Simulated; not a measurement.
# WS$_{2}$: single-point calculation

The run: single-point calculation of WS$_{2}$ (P1, 6 atoms in the cell). Method and program: DFT LDA+D3(BJ), scalar-relativistic, plane waves, PAW, no spin polarisation.

The structure derives from a Materials Project entry. Figures and captions count atoms from 1; the log counts them from 0 in places.

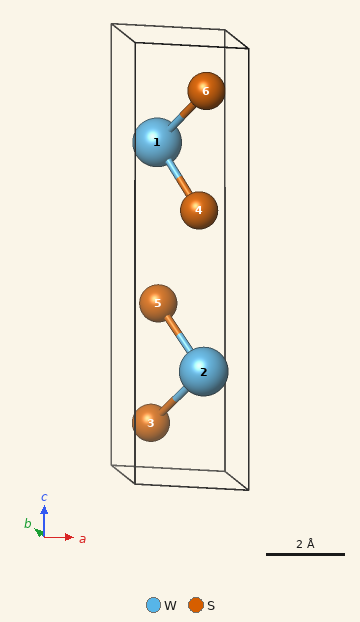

*The input geometry (ball-and-stick view of the cell of the calculation, seen slightly off an axis; atoms are numbered from 1 in the order of the input).*

Near neighbours in the crystal (not all of them lie inside the picture): W has 6 S at 2.25 to 2.50 Å; S has 3 W at 2.25 to 2.50 Å.

### Input file
```yaml
crystal:
  lattice:
    - [3.0914600806, 0.0, 0.0]
    - [-1.5457300403, 2.6772829646, 0.0]
    - [0.0, 0.0, 11.5444296982]
  atoms:
    - { symbol: W, position: [0.3335349093, 0.6666666667, 0.7500394997] }
    - { symbol: W, position: [0.6743779599, 0.3333333333, 0.2499605003] }
    - { symbol: S, position: [0.2786489315, 0.6666666667, 0.1142434386] }
    - { symbol: S, position: [0.6340119455, 0.3333333333, 0.6143215319] }
    - { symbol: S, position: [0.3433338034, 0.6666666667, 0.3856784681] }
    - { symbol: S, position: [0.6986309629, 0.3333333333, 0.8857565614] }
basis:
  ecutwfc: 420
kpoints:
  mp_grid: { grid: [12, 12, 4] }
hamiltonian:
  xc: lda
  dispersion: d3bj
scf:
  occupations: { method: gaussian, width: 0.05 }
output:
  forces: true
  stress: true
  eigenvalues: true
  write_density: true
  write_potential: true
  elf: true
  volumetric_format: npy
```

Machine: 2 threads of Arm Neoverse N1, 54 GiB of memory available, shared host.

Run as:
```bash
dft run input.yaml --threads 2 --pin off --max-ram 4096MiB --backend cpu --events-out ev --progress --plain --runs-dir out
```

### Log
```
Warning: the engine holds no damping parameters fitted to this dispersion correction and functional, so the run takes those fitted to pbe (hamiltonian.dispersion, under Limitations)
Engine: dft, aarch64-unknown-linux-gnu
Pseudopotentials: kind: paw
Pseudopotential: W, paw, valence charge 14, recommended cutoff 420 eV (normal), W.paw
Pseudopotential: S, paw, valence charge 6, recommended cutoff 420 eV (normal), S.paw
Functional definition: SPW92
  exchange = slater_x
  correlation = pw_c
Crystal: 6 atoms, lattice volume = 95.550 Å³
Basis set: ecut = 420 eV, 1863 PW (Γ)
Bands: 32, of which v1, the nominal top of the filled ones, is band 26 counted from 1 (25 counted from 0)
Symmetry: 1 space group operations
Space group: P1 (ITA 1), of the structure as read, at distance tolerance 4.6e-5 Å
k-points: 292 of 576 (time reversal used)
Non-local potential: W, projectors of the file, l = 0: 3, l = 1: 2, l = 2: 2, l = 3: 1
Non-local potential: S, projectors of the file, l = 0: 2, l = 1: 2, l = 2: 2
PAW form: soft (Blöchl's): semilocal exchange-correlation on the pseudo side does not see the compensation charge
PAW frozen core: W, regenerated for the run's functional, and the local potential with it (the file was generated under x = pbe(κ = 0.804, μ = 0.2195149727645171), c = pbe(β = 0.06672455060314922))
PAW frozen core: S, regenerated for the run's functional, and the local potential with it (the file was generated under x = pbe(κ = 0.804, μ = 0.2195149727645171), c = pbe(β = 0.06672455060314922))
PAW one-centre angular grid: W, 590 points (default); XC on 64 Gauss nodes
PAW one-centre angular grid: S, 110 points (default); XC on 64 Gauss nodes
Initial density: superposition of atomic densities (neutral atoms: chi_scale 0, normalization atom), corrected by the library's trained network
Initial wavefunctions: pseudopotential atomic-orbital guess
Functional: x = slater, c = lda
SCF iter   1: F=—  HF=-23745.848377 eV  |F-HF|=—  |Δ(HF+E_count)|=         —  Δρ=9.07e-3  dr2=8.33e-2  ethr=1.77e-3  ⟨swp⟩=6.3  Hψ=43994  notcnv=0
preconditioner: auto → Resta (q_TF=auto, 2.465 Å⁻¹)  ε∞=8.0  [insulator: Δε(μ)=0.469 eV  Ē_g=8.620 eV  σ=0.050 eV  W_gap=1.00  n_scr=26 (ndim 8)  ℏωp=22.8 eV  f_vac=0.001  D(μ)=0.00/eV (n_scr^D=0)  ε∞_Penn≈8.0]
SCF iter   2: F=—  HF=-23745.837672 eV  |F-HF|=—  |Δ(HF+E_count)|=   1.07e-2  Δρ=5.06e-3  dr2=2.33e-2  ethr=1.60e-4  ⟨swp⟩=1.7  Hψ=12308  notcnv=0  defer=126
SCF iter   3: F=—  HF=-23745.833993 eV  |F-HF|=—  |Δ(HF+E_count)|=   3.68e-3  Δρ=5.27e-4  dr2=3.65e-4  ethr=4.48e-5  ⟨swp⟩=2.0  Hψ=12929  notcnv=0  defer=126
SCF iter   4: F=—  HF=-23745.833953 eV  |F-HF|=—  |Δ(HF+E_count)|=   3.97e-5  Δρ=1.41e-4  dr2=2.47e-5  ethr=7.03e-7  ⟨swp⟩=2.0  Hψ=13375  notcnv=0  defer=126
SCF iter   5: F=—  HF=-23745.833951 eV  |F-HF|=—  |Δ(HF+E_count)|=   2.07e-6  Δρ=3.71e-5  dr2=1.87e-6  ethr=4.76e-8  ⟨swp⟩=2.1  Hψ=13445  notcnv=0  defer=165
SCF iter   6: F=-23745.833951 eV  HF=-23745.833951 eV  |F-HF|=2.81e-8  |Δ(HF+E_count)|=   7.90e-8  Δρ=6.39e-6  dr2=7.29e-8  ethr=1.92e-10  ⟨swp⟩=12.8  Hψ=75400  notcnv=0
SCF 1 converged in 6 iterations: F = -23745.833951 eV  dr2 = 7.29e-8
  greatest PAW one-centre occupation: 1.000 electrons in one spin orbital (limit 2), on the W atom at site 0 (counted from 0), in its partial waves of l = 0
SCF converged after 6 iterations
Free energy (F): -23745.833951 eV
Harris-Foulkes:  -23745.833951 eV  (|F-HF|=2.81e-8)
Internal energy: -23745.833951 eV  (E = F + TS)
E sigma→0 (E₀):  -23745.833951 eV
Fermi energy:    13.857696 eV
--- Per-component energies (eV) ---
  E_band       = -291.448571
  E_kinetic    = 1346.662330
  E_local      = -3000.805012  (includes V_loc(G=0)·N_el)
  E_nonlocal   = 131.230487
  E_hartree    = 1176.507482
  E_xc         = -922.243046
  E_vxc        = -837.967825  (∫ρ·V_xc dr)
  E_paw        = -18895.343777  (= ΣΔE_a)
  E_vpaw       = -283.594846  (= ΣTr[D̂ρ^β])
  E_aug_tail   = -0.000124  (compensation charges beyond the density's cutoff)
  E_ewald      = -3580.143907
  E_disp       = -2.877481  (pairwise vdW)
  E_core_change = 1.179096  (= ΣΔE_core)
  E_smearing   = -0.000000  (= −TS)
  E_closure    = 0.000000  (closes the sum)
  Σ components = -23745.833951   (vs F -23745.833951, Δ=0.00e0)
--- Forces (eV/Å), atoms counted from 1 ---
  atom   1  W     -0.05670311     0.17251918     0.01264841
  atom   2  W     -2.11061887    -0.22674886     0.49718329
  atom   3  S      2.17774066     0.28997038    -0.50921178
  atom   4  S      1.13138733    -0.09429109    -0.14471488
  atom   5  S     -0.04389851    -0.04783307     0.01388628
  atom   6  S     -1.09790630    -0.09361664     0.13021411
  max |Σ_I F_I| component: 5.43e-6 eV/Å
--- Stress (GPa, compression-positive) ---
        0.611188       1.292307     -10.528023
        1.292307       0.678350      -0.797933
      -10.528023      -0.797933       2.160856
  P = ⅓ Tr σ = 1.1501 GPa (11.501 kbar)
--- Band table (eV; the first three rows and the last of 292) ---
  k-point 0: bands = ["-61.0609", "-61.0528", "-25.4296", "-25.4280", "-25.1724", "-25.1649", "-25.1627", "-25.1404", "-2.7181", "-2.2038", "-1.2065", "-0.2572", "5.0368", "6.8144", "8.8362", "9.7412", "9.8200", "9.8591", "9.9725", "10.7057", "11.1072", "11.1696", "11.6056", "11.9062", "12.4947", "13.6263", "15.1366", "15.5177", "15.5941", "15.6366", "15.9352", "16.0869"]
  k-point 1: bands = ["-61.0609", "-61.0528", "-25.4296", "-25.4280", "-25.1724", "-25.1649", "-25.1627", "-25.1404", "-2.6660", "-2.3198", "-1.0345", "-0.3823", "5.2374", "6.4288", "9.2511", "9.7401", "9.8198", "9.8693", "9.9928", "10.7021", "11.0613", "11.1656", "11.3187", "11.6555", "12.9131", "13.5583", "15.1346", "15.5250", "15.5965", "15.6562", "15.9680", "16.0470"]
  k-point 2: bands = ["-61.0609", "-61.0528", "-25.4296", "-25.4280", "-25.1724", "-25.1649", "-25.1627", "-25.1404", "-2.5220", "-2.5162", "-0.6929", "-0.6880", "5.7611", "5.7675", "9.6748", "9.7294", "9.8196", "9.8970", "10.3337", "10.3576", "10.7627", "11.1557", "11.1709", "11.6400", "13.3049", "13.3565", "15.1326", "15.5310", "15.5985", "15.6827", "15.9970", "16.0168"]
  k-point 291: bands = ["-61.0349", "-61.0270", "-25.6237", "-25.5956", "-25.3458", "-25.3397", "-25.2746", "-25.2708", "-0.1636", "-0.0228", "0.1685", "0.3317", "5.7559", "5.8553", "6.7912", "6.8746", "8.0575", "8.1214", "9.0230", "9.1758", "10.0693", "10.6711", "11.4577", "11.5924", "11.6981", "11.9835", "15.8759", "15.9264", "16.1425", "16.3141", "16.5405", "16.8592"]
```

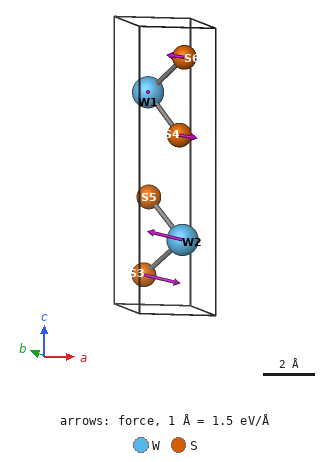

*Forces on the atoms as pink arrows (ball-and-stick view of the cell of the calculation, seen slightly off an axis; atoms are numbered from 1 in the order of the input); the smallest are left out.*

The largest act on S3 (2.26 eV/Å); W2 (2.18 eV/Å); S4 (1.14 eV/Å); S6 (1.11 eV/Å). The geometry is not a stationary point of this energy.

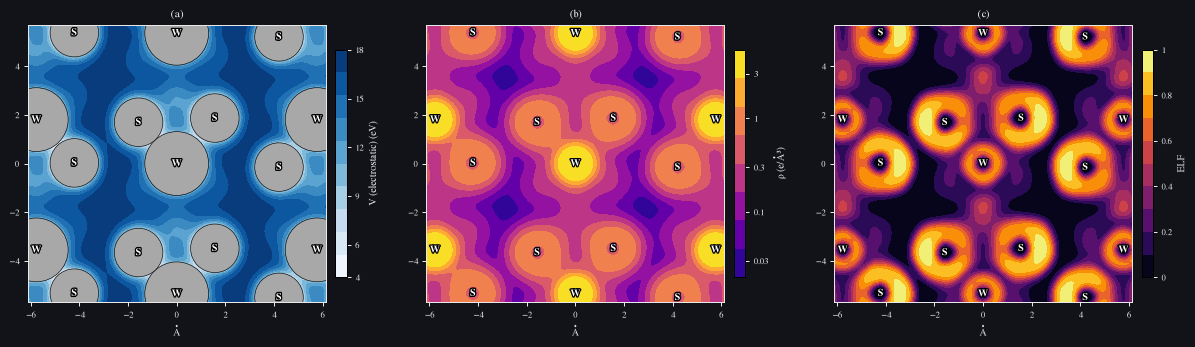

*(a) electrostatic potential (local pseudopotential plus Hartree) felt by an electron; (b) valence electron density; (c) ELF on the (110) plane of the conventional cell. Grey discs, where drawn, cover atomic cores.*

Atoms in the plane: W and S. W–S (2.31 Å): ρ is about 0.75 e/Å³ halfway; the ELF is about 0.50 at the midpoint. W–S (2.37 Å): the density is about 0.67 e/Å³ at the midpoint; the ELF is about 0.45 at the midpoint. W–S (2.44 Å): ρ is about 0.59 e/Å³ halfway; the ELF is about 0.45 at the midpoint. W–S (2.50 Å): ρ is about 0.52 e/Å³ halfway; the ELF is about 0.45 at the midpoint. Away from the nuclei the density in this plane falls to 0.03 e/Å³ at its lowest. The ELF has a maximum of about 0.55 in the space between the atoms. The strong features right at W lie inside the PAW spheres (semicore, d or f shells) and say nothing about bonding. Outside the cores the potential energy rises away from the atoms and is highest about 2.1 Å from the nearest atoms; outside the discs it spans about 13 eV, and its zero is arbitrary. The fields are those of the smooth PAW valence density.

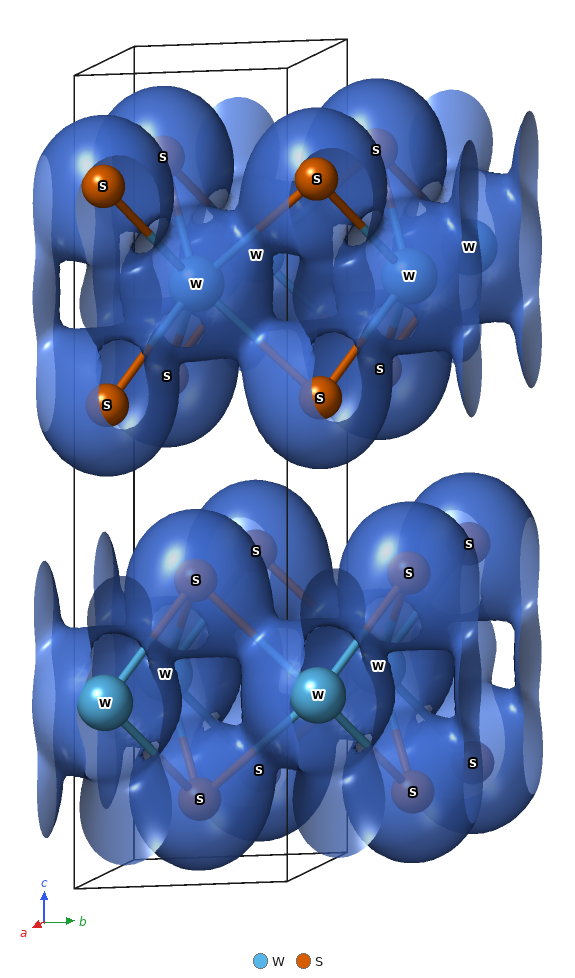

*Isosurface of the valence charge density (pseudo) at 0.5 e/Å³ (blue), seen slightly off an axis. Sticks mark near contacts. The outline is the cell set on symmetry axes.*

At this value the density is joined into sheets; it holds about 70 % of the electrons treated as valence (semicore included). On the grid the lowest density along these lines, outside the cores, is 0.83 e/Å³ (W–S, 2.25 Å), 0.75 e/Å³ (W–S, 2.31 Å), 0.67 e/Å³ (W–S, 2.37 Å) and 0.59 e/Å³ (W–S, 2.44 Å).

### Key numbers

- outcome: converged
- space group (tolerance 0.01 Å): P1 (1)
- electrons treated: 52
- free energy: −23745.8340 eV
- Fermi energy: 13.858 eV
- gap on the k-point mesh: 0.47 eV
- pressure: 1.15 GPa
- largest force (length of the vector): 2.255 eV/Å
- wall time: 91 s (CPU time 3 min)
- peak memory: 0.82 GiB

### Notes

Notes on the run: the dispersion correction has no parameters fitted for this combination and takes those fitted for PBE. Spin–orbit coupling is left out, which matters for W.
